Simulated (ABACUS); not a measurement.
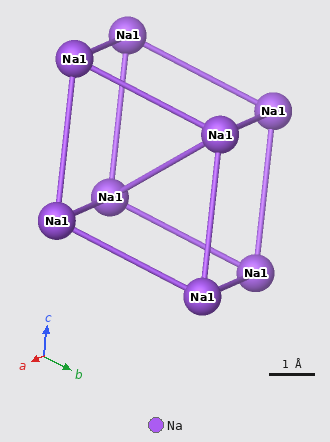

The input geometry (ball-and-stick view of the cell of the calculation, seen slightly off an axis; atoms are numbered from 1 in the order of the input).

# Band-structure run, with input and output: Na

The run: band-structure run of Na (Im-3m, 1 atom in the cell). Method and program: Kohn-Sham DFT of a periodic cell, revTPSS, SG15 ONCV 1.2 PBE, no spin polarisation (ABACUS 3.10.1).

The structure derives from an entry of the Crystallography Open Database. It belongs to a series of runs on one base structure; here: bands on the converged density.

Input
```
INPUT_PARAMETERS
suffix              Na
calculation         nscf
basis_type          pw
pseudo_dir          ./
symmetry            -1
dft_functional      MGGA_X_REVTPSS+MGGA_C_REVTPSS
ecutwfc             103.0
pseudo_rcut         10
nspin               1
nbands              15
ks_solver           dav
smearing_method     fd
smearing_sigma      0.00367493
scf_thr             1e-08
scf_nmax            100
mixing_type         broyden
mixing_beta         0.7
mixing_tau          1
init_chg            file
pw_diag_thr         1e-07
out_band            1
kpar                4
```

File STRU
```
ATOMIC_SPECIES
Na 22.9898 Na_ONCV_PBE-1.2.upf

LATTICE_CONSTANT
1.8897261246

LATTICE_VECTORS
-2.1410000000 2.1410000000 2.1410000000
2.1410000000 -2.1410000000 2.1410000000
2.1410000000 2.1410000000 -2.1410000000

ATOMIC_POSITIONS
Direct

Na
0.0
1
0.0000000000 0.0000000000 0.0000000000 1 1 1
```

File KPT
```
K_POINTS
8
Line
0.00000000 0.00000000 0.00000000 10 // G
0.50000000 -0.50000000 0.50000000 10 // H
0.00000000 0.00000000 0.50000000 10 // N
0.00000000 0.00000000 0.00000000 10 // G
0.25000000 0.25000000 0.25000000 10 // P
0.50000000 -0.50000000 0.50000000 1 // H
0.25000000 0.25000000 0.25000000 10 // P
0.00000000 0.00000000 0.50000000 1 // N
```

Machine: 4 threads of Intel Xeon (Sapphire Rapids), 16 GiB of memory available, shared host.

Command:
```bash
OMP_NUM_THREADS=1 mpirun -np 4 abacus > log
```

Log
```
ABACUS v3.10.1

               Atomic-orbital Based Ab-initio Computation at UStc

 ------------------------------------------------------------------------------------

 READING GENERAL INFORMATION
                           global_out_dir = OUT.Na/
                           global_in_card = INPUT
                               pseudo_dir = ./
                              orbital_dir =
                                    DSIZE = 4
                                    GSIZE = 1

 READING UNITCELL INFORMATION
                                    ntype = 1
                  lattice constant (Bohr) = 1.88973
              lattice constant (Angstrom) = 1

 READING ATOM TYPE 1
                               atom label = Na
                      L=0, number of zeta = 1
                      L=1, number of zeta = 1
                      L=2, number of zeta = 1
             number of atom for this type = 1

                        TOTAL ATOM NUMBER = 1
DIRECT COORDINATES
    atom                   x                   y                   z     mag                  vx                  vy                  vz
taud_Na1            0.0000000000        0.0000000000        0.0000000000  0.0000        0.0000000000        0.0000000000        0.0000000000

                          Volume (Bohr^3) = 264.915
                             Volume (A^3) = 39.2563

 Lattice vectors: (Cartesian coordinate: in unit of a_0)
               -2.141              +2.141              +2.141
               +2.141              -2.141              +2.141
               +2.141              +2.141              -2.141
 Reciprocal vectors: (Cartesian coordinate: in unit of 2 pi/a_0)
                   +0           +0.233536           +0.233536
            +0.233536                  +0           +0.233536
            +0.233536           +0.233536                  +0
 The esolver type has been set to : ksdft_pw

                PAO radial cut off (Bohr) = 10

 Read in pseudopotential file is Na_ONCV_PBE-1.2.upf
                     pseudopotential type = NC
          exchange-correlation functional = PBE
                 nonlocal core correction = 0
                        valence electrons = 9
                                     lmax = 1
                           number of zeta = 0
                     number of projectors = 4
                           L of projector = 0
                           L of projector = 0
                           L of projector = 1
                           L of projector = 1
 XC functional updated to : MGGA_X_REVTPSS+MGGA_C_REVTPSS
          exchange-correlation functional = MGGA_X_REVTPSS+MGGA_C_REVTPSS
     initial pseudo atomic orbital number = 0

 SETUP THE ELECTRONS NUMBER
            electron number of element Na = 9
      total electron number of element Na = 9
            AUTOSET number of electrons:  = 9
                           occupied bands = 5
                                   NBANDS = 15
                                   NLOCAL = 9

%%%%%%%%%%%%%%%%%%%%%%%%%%%%%%%%%%%%%%%%%%%%%%%%%%%%%%%%%%%%%%%%%%%%%%%%%%%%%%%%%%%%%%%%%%%%%%%%%%%%%%%%%%
 Warning: the number of valence electrons in pseudopotential > 1 for Na: [Ne] 3s1
 Pseudopotentials with additional electrons can yield (more) accurate outcomes, but may be less efficient.
 If you're confident that your chosen pseudopotential is appropriate, you can safely ignore this warning.
%%%%%%%%%%%%%%%%%%%%%%%%%%%%%%%%%%%%%%%%%%%%%%%%%%%%%%%%%%%%%%%%%%%%%%%%%%%%%%%%%%%%%%%%%%%%%%%%%%%%%%%%%%

 SETUP THE PLANE WAVE BASIS
 energy cutoff for charge/potential (unit:Ry) = 412
            fft grid for charge/potential = [ 45, 45, 45 ]
                        fft grid division = [ 1, 1, 1 ]
        big fft grid for charge/potential = [ 45, 45, 45 ]
                                     nbxx = 91125
                                     nrxx = 91125

 SETUP PLANE WAVES FOR CHARGE/POTENTIAL
                    number of plane waves = 37359
                         number of sticks = 1511

 PARALLEL PW FOR CHARGE/POTENTIAL
     PROC   COLUMNS(POT)             PW
        1           1511          37359
 --------------- sum -------------------
        1           1511          37359
                            number of |g| = 315
                                  max |g| = 37.1956
                                  min |g| = 0

----------- Double Check Mixing Parameters Begin ------------
mixing_type: broyden
mixing_beta: 0.7
mixing_gg0: 1
mixing_gg0_min: 0.1
mixing_ndim: 8
----------- Double Check Mixing Parameters End ------------

 SETUP K-POINTS
                                    nspin = 1
                                   nkstot = 62
K-POINTS DIRECT COORDINATES
 KPOINTS    DIRECT_X    DIRECT_Y    DIRECT_Z  WEIGHT
       1  0.00000000  0.00000000  0.00000000  1.0000
       2  0.05000000 -0.05000000  0.05000000  1.0000
       3  0.10000000 -0.10000000  0.10000000  1.0000
       4  0.15000000 -0.15000000  0.15000000  1.0000
       5  0.20000000 -0.20000000  0.20000000  1.0000
       6  0.25000000 -0.25000000  0.25000000  1.0000
       7  0.30000000 -0.30000000  0.30000000  1.0000
       8  0.35000000 -0.35000000  0.35000000  1.0000
       9  0.40000000 -0.40000000  0.40000000  1.0000
      10  0.45000000 -0.45000000  0.45000000  1.0000
      11  0.50000000 -0.50000000  0.50000000  1.0000
      12  0.45000000 -0.45000000  0.50000000  1.0000
      13  0.40000000 -0.40000000  0.50000000  1.0000
      14  0.35000000 -0.35000000  0.50000000  1.0000
      15  0.30000000 -0.30000000  0.50000000  1.0000
      16  0.25000000 -0.25000000  0.50000000  1.0000
      17  0.20000000 -0.20000000  0.50000000  1.0000
      18  0.15000000 -0.15000000  0.50000000  1.0000
      19  0.10000000 -0.10000000  0.50000000  1.0000
      20  0.05000000 -0.05000000  0.50000000  1.0000
      21  0.00000000  0.00000000  0.50000000  1.0000
      22  0.00000000  0.00000000  0.45000000  1.0000
      23  0.00000000  0.00000000  0.40000000  1.0000
      24  0.00000000  0.00000000  0.35000000  1.0000
      25  0.00000000  0.00000000  0.30000000  1.0000
      26  0.00000000  0.00000000  0.25000000  1.0000
      27  0.00000000  0.00000000  0.20000000  1.0000
      28  0.00000000  0.00000000  0.15000000  1.0000
      29  0.00000000  0.00000000  0.10000000  1.0000
      30  0.00000000  0.00000000  0.05000000  1.0000
[... 32 further k points ...]

           k-point number in this process = 16
       minimum distributed K point number = 15

[... K-POINTS CARTESIAN COORDINATES: 16 rows ...]

[... K-POINTS DIRECT COORDINATES: 16 rows ...]

 SETUP PLANE WAVES FOR WAVE FUNCTIONS
     energy cutoff for wavefunc (unit:Ry) = 103
              fft grid for wave functions = [ 45, 45, 45 ]
                    number of plane waves = 5775
                         number of sticks = 437

 PARALLEL PW FOR WAVE FUNCTIONS
     PROC   COLUMNS(POT)             PW
        1            437           5775
 --------------- sum -------------------
        1            437           5775

 SETUP NONLOCAL PSEUDOPOTENTIALS IN PLANE WAVE BASIS
 Na non-local projectors:
 projector 1 L=0
 projector 2 L=0
 projector 3 L=1
 projector 4 L=1
      TOTAL NUMBER OF NONLOCAL PROJECTORS = 8

 Init Non-Local PseudoPotential table :
 Init Non-Local-Pseudopotential done.

                                     npwx = 4729

 -------------------------------------------
 NONSELF-CONSISTENT
 -------------------------------------------
                                 init_chg = file
 try to read charge from file
 Read in the charge density: OUT.Na//Na-CHARGE-DENSITY.restart
 try to read kinetic energy density from file
 Read in the kinetic energy density: OUT.Na//Na-TAU-DENSITY.restart

 PW ALGORITHM --------------- ION=   1  ELEC=   1--------------------------------
 k(1/62) Iter steps (avg)=15 threshold=1e-07
 k(2/62) Iter steps (avg)=17 threshold=1e-07
 k(3/62) Iter steps (avg)=17 threshold=1e-07
 k(4/62) Iter steps (avg)=18 threshold=1e-07
 k(5/62) Iter steps (avg)=20 threshold=1e-07
 k(6/62) Iter steps (avg)=16 threshold=1e-07
 k(7/62) Iter steps (avg)=20 threshold=1e-07
 k(8/62) Iter steps (avg)=30 threshold=1e-07
 k(9/62) Iter steps (avg)=26 threshold=1e-07
 k(10/62) Iter steps (avg)=18 threshold=1e-07
 k(11/62) Iter steps (avg)=13 threshold=1e-07
 k(12/62) Iter steps (avg)=23 threshold=1e-07
 k(13/62) Iter steps (avg)=26 threshold=1e-07
 k(14/62) Iter steps (avg)=22 threshold=1e-07
 k(15/62) Iter steps (avg)=23 threshold=1e-07
 k(16/62) Iter steps (avg)=21 threshold=1e-07
[... levels at 16 k points of this process ...]

 Density error is 0.00000000000
                          Error Threshold = 1.00000000000e-07
----------------------------------------------------------
     Energy           Rydberg                 eV
----------------------------------------------------------
 E_KohnSham     -85.1081757455       -1157.9561365246
 E_KS(sigma->0) -85.1079308637       -1157.9528047358
 E_Harris       -85.1081757455       -1157.9561365246
 E_band         -17.9228540901       -243.8529400480
 E_one_elec     -70.9523824394       -965.3566878508
 E_Hartree      34.7031986837        472.1612409238
 E_xc           -12.4293214835       -169.1095944492
 E_Ewald        -36.4291807426       -495.6444315707
 E_entropy(-TS) -0.0004897637        -0.0066635777
 E_descf        0.0000000000         0.0000000000
 E_exx          0.0000000000         0.0000000000
 E_Fermi        0.1896518275         2.5803454903
----------------------------------------------------------

 charge density convergence is achieved
 final etot is -1157.9561365 eV
 EFERMI = 2.5803454903 eV

 STATE ENERGY(eV) AND OCCUPATIONS    NSPIN == 1
 1/16 kpoint (Cartesian) = 0.0000 0.0000 0.0000 (4729 pws)
       1       -51.7982      0.0322581
       2       -23.4288      0.0322581
       3       -23.4288      0.0322581
       4       -23.4288      0.0322581
       5       -1.39276      0.0322581
       6        13.1423        0.00000
       7        13.1423        0.00000
       8        13.1423        0.00000
       9        14.0365        0.00000
      10        14.0365        0.00000
      11        14.4163        0.00000
      12        14.4163        0.00000
      13        14.4163        0.00000
      14        15.1186        0.00000
      15        15.1186        0.00000

 2/16 kpoint (Cartesian) = 0.0000 0.023354 0.0000 (4689 pws)
       1       -51.7981      0.0322581
       2       -23.4296      0.0322581
       3       -23.4292      0.0322581
       4       -23.4292      0.0322581
       5       -1.30880      0.0322581
       6        12.2841    1.67220e-86
       7        12.2841    1.67220e-86
       8        12.6658        0.00000
       9        13.2232        0.00000
      10        13.6361        0.00000
      11        14.8088        0.00000
      12        14.8088        0.00000
      13        15.3692        0.00000
      14        15.8130        0.00000
      15        15.8130        0.00000

 3/16 kpoint (Cartesian) = 0.0000 0.046707 0.0000 (4697 pws)
       1       -51.7979      0.0322581
       2       -23.4321      0.0322581
       3       -23.4306      0.0322581
       4       -23.4306      0.0322581
       5       -1.05774      0.0322581
       6        11.0963    3.46875e-76
       7        11.0963    3.46875e-76
       8        11.2843    8.07477e-78
       9        12.8391        0.00000
      10        13.4661        0.00000
      11        15.0761        0.00000
      12        15.0761        0.00000
      13        15.8032        0.00000
      14        17.4189        0.00000
      15        17.4189        0.00000

 4/16 kpoint (Cartesian) = 0.0000 0.070061 0.0000 (4689 pws)
       1       -51.7976      0.0322581
       2       -23.4355      0.0322581
       3       -23.4327      0.0322581
       4       -23.4327      0.0322581
       5      -0.641821      0.0322581
       6        10.0089    9.65516e-67
       7        10.0089    9.65515e-67
       8        10.0618    3.35075e-67
       9        11.9334    1.85950e-83
      10        13.8707        0.00000
      11        15.4301        0.00000
      12        15.4301        0.00000
      13        16.2710        0.00000
      14        19.2917        0.00000
      15        19.2917        0.00000

 5/16 kpoint (Cartesian) = 0.0000 0.093414 0.0000 (4657 pws)
       1       -51.7972      0.0322581
       2       -23.4393      0.0322581
       3       -23.4354      0.0322581
       4       -23.4354      0.0322581
       5     -0.0647182      0.0322581
       6        9.00145    5.44043e-58
       7        9.06097    1.65428e-58
       8        9.06097    1.65428e-58
       9        11.0283    1.35033e-75
      10        14.4370        0.00000
      11        15.9137        0.00000
      12        15.9137        0.00000
      13        16.6138        0.00000
      14        19.8521        0.00000
      15        21.3429        0.00000

 6/16 kpoint (Cartesian) = 0.0000 0.11677 0.0000 (4661 pws)
       1       -51.7968      0.0322581
       2       -23.4428      0.0322581
       3       -23.4385      0.0322581
       4       -23.4385      0.0322581
       5       0.668587      0.0322581
       6        8.10378    3.40932e-50
       7        8.25974    1.50674e-51
       8        8.25974    1.50674e-51
       9        10.1830    2.97162e-68
      10        15.1644        0.00000
      11        16.0244        0.00000
      12        16.5324        0.00000
      13        16.5324        0.00000
      14        19.0143        0.00000
      15        23.5408        0.00000

[... levels at 10 further k points ...]

 --------------------------------------------
 !FINAL_ETOT_IS -1157.956136524611 eV
 --------------------------------------------

 Output bands in file: OUT.Na/BANDS_1.dat
```

Results in brief

```tsv
quantity	value
outcome	converged
space group (tolerance 0.01 Å)	Im-3m (229)
electrons treated	9
Fermi energy of the self-consistent step	1.762 eV
wall time	25 s (CPU time 98 s)
peak memory	0.4 GiB
```
